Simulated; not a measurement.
# AlAs (F-43m): zone-centre modes against carrier density, part 2 of 2

Aim: how far do free carriers move the optical modes of AlAs (F-43m)?

DFT LDA, scalar-relativistic, plane waves, PAW; PAW set soft_1.

So far. Step 3 (Tight relaxation): The forces vanish by symmetry and the pressure is 0.002 GPa, within the tolerances set. The cell now holds 22.29 Å³/atom. Step 4 (Ground state of a member: no carriers): The forces vanish by symmetry. The relaxed cell has a = 5.629 Å (conventional setting).

### Step 5. Zone-centre modes of the member: no carriers

The force constants come from the linear response of the density to a displacement.

The zone-centre modes follow for no carriers.

Contents of input.yaml:

```yaml
crystal:
  lattice:
    - [0.0, 2.8144367009, 2.8144367009]
    - [2.8144367009, 0.0, 2.8144367009]
    - [2.8144367009, 2.8144367009, 0.0]
  atoms:
    - { symbol: Al, position: [0.0, 0.0, 0.0] }
    - { symbol: As, position: [0.75, 0.75, 0.75] }
kpoints:
  mp_grid: { grid: [36, 36, 36] }
hamiltonian:
  xc: lda
  pseudopotentials: { kind: paw, paw: { folder: soft_1 }, xc_functional: pbe }
scf:
  occupations: { method: fermi_dirac, width: 0.03 }
output:
  eigenvalues: true
phonons:
  method: dfpt
```

Command:

```sh
> dft run input.yaml --threads 8 --pin off --max-ram 16384MiB --backend cpu --events-out ev --progress --plain --runs-dir out
```

Numbers of over 12 decimals in the logs are rounded to 6 here.

Log:

```text
zone centre: on kpoints.mp_grid the ground state, and the responses unless they are solved on pairs of k-points, stand on 3349 of the mesh's 46656 k-points, reduced under 8 symmetry operations, with k and −k counted as one. Each operation leaves every solved displacement unchanged or reverses it
[...]
Crystal: 2 atoms, lattice volume = 44.587 Å³
Basis set: ecut = 420 eV, 893 PW (Γ), exchange–correlation on 54×54×54 points (8 copies of the dense FFT grid, shifted against one another)
Bands: 13, of which v1, the nominal top of the filled ones, is band 9 counted from 1 (8 counted from 0)
Symmetry: 24 space group operations
k-points: 3349 of 46656 (irreducible under 8 space group operations, time reversal used)
[...]
SCF iter   1: F=—  HF=-5287.760064 eV  |F-HF|=—  |Δ(HF+E_count)|=         —  Δρ=3.79e-2  dr2=7.68e-1  ethr=3.10e-3  ⟨swp⟩=6.0  Hψ=274566  notcnv=0
[...]
SCF iter   8: F=-5287.495944 eV  HF=-5287.495944 eV  |F-HF|=2.73e-12  |Δ(HF+E_count)|=  6.46e-11  Δρ=1.11e-7  dr2=4.13e-12  ethr=1.00e-12  ⟨swp⟩=6.3  Hψ=188430  notcnv=0
SCF 1 converged in 8 iterations: F = -5287.495944 eV  dr2 = 4.13e-12
[...]
DFPT response loops at Γ: preconditioner auto → none (the input reference at scf.mixing.eps_inf says where Resta's filter doesn't serve); β = 0.50; Broyden in place of MSR1
SCF converged after 8 iterations
Free energy (F): -5287.495944 eV
[...]
Internal energy: -5287.495944 eV  (E = F + TS)
E sigma→0 (E₀):  -5287.495944 eV
Fermi energy:    6.728832 eV
[...]
--- Band table (eV; the first three rows and the last of 3349) ---
  k-point 0: bands = [... 5 lower, -5.9591, 6.0439, 6.0439, 6.0439, 8.0283, 10.3417, 10.3417, 10.3417]
  k-point 1: bands = [... 5 lower, -5.9514, 5.9268, 6.0349, 6.0349, 8.1216, 10.3470, 10.3581, 10.3581]
  k-point 2: bands = [... 5 lower, -5.9281, 5.6308, 6.0085, 6.0085, 8.3385, 10.3730, 10.4058, 10.4058]
  k-point 3348: bands = [... 5 lower, -3.9289, 0.9115, 2.7916, 3.1604, 10.3060, 11.7052, 11.7311, 12.0527]
--- Phonons (Γ-DFPT): 2 representative perturbations + reference, on 3349 of 46656 k-points (Σ response iterations 6) ---
  k mesh reduced under 8 symmetry operations, with k and −k counted as one. Each operation leaves every solved displacement unchanged or reverses it
  ASR residual: 5.121e-5 → 0.000e0 eV/Å²; symmetrization residual: 8.728e-7 eV/Å²
  ASR residual per site (eV/Å²): 3.20e-5 5.12e-5
  Γ frequencies (cm⁻¹): 0.00 0.00 0.00 358.35 358.35 358.35
  non-analytic LO–TO correction: not included (Born effective charges unavailable; polar crystals: no LO–TO splitting at Γ)
```

Elapsed: 95 s, on 8 threads of Arm Neoverse V2, shared host; peak memory 5.1 GiB.

Numbers from this step:

```
sum-rule residual before enforcement                    : 5.12e-5 eV/Å²
point group                                             : -43m
highest optical mode at the zone centre (no LO-TO term) : 358.4 cm⁻¹
lowest optical zone-centre mode                         : 358.4 cm⁻¹
```

Without the LO-TO term. Patterns of degenerate modes are one choice out of their space. The modes at Γ (shares of kinetic energy by element, %):

| mode | frequency (cm⁻¹) | symmetry | Al % | As % |
| --- | --- | --- | --- | --- |
| 1 | 0.0 | acoustic | 26 | 74 |
| 2 | 0.0 | acoustic | 26 | 74 |
| 3 | 0.0 | acoustic | 26 | 74 |
| 4 | 358.4 | T2 | 74 | 26 |
| 5 | 358.4 | T2 | 74 | 26 |
| 6 | 358.4 | T2 | 74 | 26 |

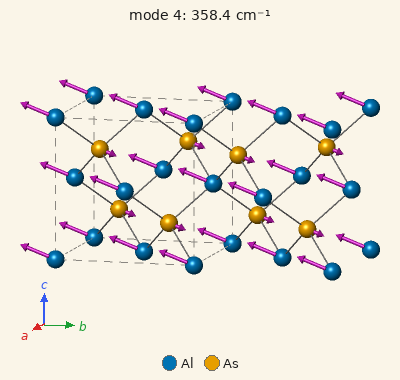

Displacement patterns of mode 4 at Γ; arrows are exaggerated. Bonds to atoms that aren't drawn are left out. 1×2×1 conventional cells are drawn. Some periodic images of atoms are drawn too.

The optical mode without the LO-TO term lies at 358.4 cm⁻¹.

### Step 6. Ground state of a member: 15 × 10²⁰ electrons per cm³

The cell of the neutral crystal is kept with 15 × 10²⁰ electrons per cm³, balanced by a uniform background. The bands are sampled on 36×36×36 points with Fermi-Dirac filling of 0.03 eV.

input.yaml: that of step 5 with these lines changed.

```diff
@@ -8,2 +8,3 @@
     - { symbol: As, position: [0.75, 0.75, 0.75] }
+total_charge: -0.06688
 kpoints:
@@ -16,4 +17,4 @@
 output:
+  forces: true
+  stress: true
   eigenvalues: true
-phonons:
-  method: dfpt
```

Log:

```text
[...]
Crystal: 2 atoms, lattice volume = 44.587 Å³
Basis set: ecut = 420 eV, 893 PW (Γ)
Bands: 14, of which v1, the nominal top of the filled ones, is band 9 counted from 1 (8 counted from 0)
Symmetry: 24 space group operations
[...]
k-points: 1240 of 46656 (time reversal used)
[...]
k-point 0: bands = [... 5 lower, -5.9921, 6.0123, 6.0123, 6.0123, 7.9934, 10.3122, 10.3122, 10.3122, ... 1 higher]
  k-point 1: bands = [... 5 lower, -5.9843, 5.8951, 6.0033, 6.0033, 8.0867, 10.3173, 10.3286, 10.3286, ... 1 higher]
  k-point 2: bands = [... 5 lower, -5.9611, 5.5989, 5.9769, 5.9769, 8.3040, 10.3428, 10.3763, 10.3763, ... 1 higher]
  k-point 1239: bands = [... 5 lower, -3.9615, 0.8825, 2.7564, 3.1267, 10.2659, 11.6731, 11.6999, 12.0144, ... 1 higher]
[key lines of the parts left out:]
SCF converged after 8 iterations
Free energy (F): -5286.982835 eV
Fermi energy:    7.840772 eV
P = ⅓ Tr σ = -0.7847 GPa (-7.847 kbar)
```

It took 11 s on 8 threads; peak memory 1.1 GiB; 74 s of CPU time.

The forces vanish by symmetry.

### Step 7. Modes of this member: 15 × 10²⁰ electrons per cm³

The zone-centre modes follow for 15 × 10²⁰ electrons per cm³.

input.yaml: that of step 6 with these lines changed.

```diff
@@ -17,4 +17,4 @@
 output:
-  forces: true
-  stress: true
   eigenvalues: true
+phonons:
+  method: dfpt
```

Log:

```text
[...]
Crystal: 2 atoms, lattice volume = 44.587 Å³
Basis set: ecut = 420 eV, 893 PW (Γ), exchange–correlation on 54×54×54 points (8 copies of the dense FFT grid, shifted against one another)
Bands: 14, of which v1, the nominal top of the filled ones, is band 9 counted from 1 (8 counted from 0)
Symmetry: 24 space group operations
k-points: 3349 of 46656 (irreducible under 8 space group operations, time reversal used)
[...]
k-point 2: bands = [... 5 lower, -5.9611, 5.5989, 5.9770, 5.9770, 8.3040, 10.3428, 10.3763, 10.3763, ... 1 higher]
  k-point 3348: bands = [... 5 lower, -3.9615, 0.8825, 2.7565, 3.1267, 10.2659, 11.6731, 11.6999, 12.0144, ... 1 higher]
[...]
ASR residual: 2.871e-5 → 0.000e0 eV/Å²; symmetrization residual: 1.664e-7 eV/Å²
  ASR residual per site (eV/Å²): 2.87e-5 1.69e-5
  Γ frequencies (cm⁻¹): 0.00 0.00 0.00 351.45 351.45 351.45
[...]
[key lines of the parts left out:]
SCF converged after 11 iterations
Free energy (F): -5286.982836 eV
Fermi energy:    7.840766 eV
```

It took 94 s on 8 threads; peak memory 5.2 GiB; 11 min of CPU time.

This step gave:

```yaml
sum_rule_residual_before_enforcement: 2.87e-5 eV/Å²
highest_optical_mode_at_the_zone_centre_no_lo_to_term: 351.4 cm⁻¹
lowest_optical_zone_centre_mode: 351.4 cm⁻¹
```

Without the LO-TO term. Patterns of degenerate modes are one choice out of their space. Modes at Γ, with each element's share of the kinetic energy:

| mode | frequency (cm⁻¹) | symmetry | Al % | As % |
| --- | --- | --- | --- | --- |
| 1 | 0.0 | acoustic | 26 | 74 |
| 2 | 0.0 | acoustic | 26 | 74 |
| 3 | 0.0 | acoustic | 26 | 74 |
| 4 | 351.4 | T2 | 74 | 26 |
| 5 | 351.4 | T2 | 74 | 26 |
| 6 | 351.4 | T2 | 74 | 26 |

The optical mode without the LO-TO term lies at 351.4 cm⁻¹.

### Step 8. A check on a coarser mesh: 2 × 10²⁰ electrons per cm³

To see what the mesh is worth, the run for 2 × 10²⁰ electrons per cm³ is repeated on 29×29×29 points.

input.yaml: that of step 7 with these lines changed.

```diff
@@ -8,5 +8,5 @@
     - { symbol: As, position: [0.75, 0.75, 0.75] }
-total_charge: -0.06688
+total_charge: -0.008917
 kpoints:
-  mp_grid: { grid: [36, 36, 36] }
+  mp_grid: { grid: [29, 29, 29] }
 hamiltonian:
```

Log:

```text
[...]
Crystal: 2 atoms, lattice volume = 44.587 Å³
Basis set: ecut = 420 eV, 893 PW (Γ), exchange–correlation on 54×54×54 points (8 copies of the dense FFT grid, shifted against one another)
Bands: 14, of which v1, the nominal top of the filled ones, is band 9 counted from 1 (8 counted from 0)
Symmetry: 24 space group operations
k-points: 1800 of 24389 (irreducible under 8 space group operations, time reversal used)
[...]
k-point 2: bands = [... 5 lower, -5.9161, 5.4459, 5.9856, 5.9856, 8.4502, 10.3968, 10.4348, 10.4348, ... 1 higher]
  k-point 1799: bands = [... 5 lower, -3.9382, 0.9076, 2.7705, 3.1933, 10.2679, 11.5740, 11.7062, 12.2530, ... 1 higher]
[...]
ASR residual: 5.759e-5 → 0.000e0 eV/Å²; symmetrization residual: 1.558e-6 eV/Å²
  ASR residual per site (eV/Å²): 5.26e-6 5.76e-5
  Γ frequencies (cm⁻¹): 0.00 0.00 0.00 357.47 357.47 357.47
[...]
[key lines of the parts left out:]
SCF converged after 11 iterations
Free energy (F): -5287.429527 eV
Fermi energy:    7.515564 eV
```

It took 54 s on 8 threads; peak memory 2.9 GiB.

This step gave:

```
sum-rule residual before enforcement                    : 5.76e-5 eV/Å²
highest optical mode at the zone centre (no LO-TO term) : 357.5 cm⁻¹
lowest optical zone-centre mode                         : 357.5 cm⁻¹
```

The highest mode comes at 357.5 cm⁻¹, against 357.5 cm⁻¹ on 36×36×36 points.

### Step 9. A check on a coarser mesh: 10 × 10²⁰ electrons per cm³

To see what the mesh is worth, the run for 10 × 10²⁰ electrons per cm³ is repeated on 29×29×29 points.

input.yaml: that of step 8 with these lines changed.

```diff
@@ -8,3 +8,3 @@
     - { symbol: As, position: [0.75, 0.75, 0.75] }
-total_charge: -0.008917
+total_charge: -0.044587
 kpoints:
```

Log:

```text
[...]
Crystal: 2 atoms, lattice volume = 44.587 Å³
Basis set: ecut = 420 eV, 893 PW (Γ), exchange–correlation on 54×54×54 points (8 copies of the dense FFT grid, shifted against one another)
Bands: 14, of which v1, the nominal top of the filled ones, is band 9 counted from 1 (8 counted from 0)
Symmetry: 24 space group operations
k-points: 1800 of 24389 (irreducible under 8 space group operations, time reversal used)
[...]
k-point 2: bands = [... 5 lower, -5.9338, 5.4287, 5.9687, 5.9687, 8.4317, 10.3803, 10.4189, 10.4189, ... 1 higher]
  k-point 1799: bands = [... 5 lower, -3.9557, 0.8920, 2.7517, 3.1752, 10.2464, 11.5568, 11.6881, 12.2337, ... 1 higher]
[...]
ASR residual: 8.839e-6 → 0.000e0 eV/Å²; symmetrization residual: 1.506e-6 eV/Å²
  ASR residual per site (eV/Å²): 4.95e-6 8.84e-6
  Γ frequencies (cm⁻¹): 0.00 0.00 0.00 353.73 353.73 353.73
[...]
[key lines of the parts left out:]
SCF converged after 11 iterations
Free energy (F): -5287.156671 eV
Fermi energy:    7.751344 eV
```

Elapsed: 54 s, on 8 threads; peak memory 3 GiB.

Numbers from this step:

| Item | Value |
| --- | --- |
| sum-rule residual before enforcement | 8.84e-6 eV/Å² |
| highest optical mode at the zone centre (no LO-TO term) | 353.7 cm⁻¹ |
| lowest optical zone-centre mode | 353.7 cm⁻¹ |

The highest mode comes at 353.7 cm⁻¹, against 353.8 cm⁻¹ on 36×36×36 points.

### Step 10. The series together

The members are set side by side, also those not shown above.

Electrons count positive and holes negative; without the LO-TO term; modes are tracked from the neutral crystal by their patterns, and those within 0.3 cm⁻¹ of each other stand once; the cell of the neutral crystal is kept and the atoms are relaxed where symmetry leaves them free; all runs use 36×36×36 k points and Fermi-Dirac smearing of 0.03 eV. Optical modes along the series:

| carriers (10²⁰ cm⁻³) | mode 4 T2 (cm⁻¹) |
| --- | --- |
| 0 | 358.4 |
| 1 | 357.9 |
| 2 | 357.5 |
| 4 | 356.6 |
| 6 | 355.6 |
| 10 | 353.8 |
| 15 | 351.4 |

### Step 11. Summary of results

| Quantity | Value |
| --- | --- |
| members | 7 |
| mode | mode 4 T2 |
| its frequency without carriers | 358.35 cm⁻¹ |
| its frequency at 15 × 10²⁰ cm⁻³ | 351.45 cm⁻¹ |

At 15 × 10²⁰ electrons per cm³ the optical mode has moved by -6.90 cm⁻¹ from 358.35 cm⁻¹. At 2 and 10 × 10²⁰ cm⁻³ the coarser mesh moves the optical modes by up to 0.02 cm⁻¹, a measure of the error left by the mesh there. The response is adiabatic: the carriers follow the ions at once. Where they cannot, as for a zone-centre mode faster than their scattering, measured shifts differ, and line shapes are not given here. The background stands for dopants without their size, scattering or local bonds, and the cell is that of the neutral crystal, although carriers also change the volume at rest, which would shift the modes as well. In a polar crystal the carriers also screen the field of the longitudinal modes, often the largest effect; only modes without that field are treated here. These are harmonic frequencies of a static lattice, with warm electrons: anharmonic shifts, linewidths and thermal expansion are left out. The PAW files were made for PBE; the program adapts parts of them to the functional of the run, but their partial waves stay those of PBE, an approximation that was not tested in this session. Only the zone centre was solved, so an instability at another wavevector cannot show here.

[Logs are printed without paths, hosts, clocks, repeated set-up lines and the standing remarks that a program may print on its own settings, such as how far it seeks lower states.]

[Hosts, paths, dates, database ids (printed as entryN), source tags and the programs' standing remarks are cut or masked in the printed files.]
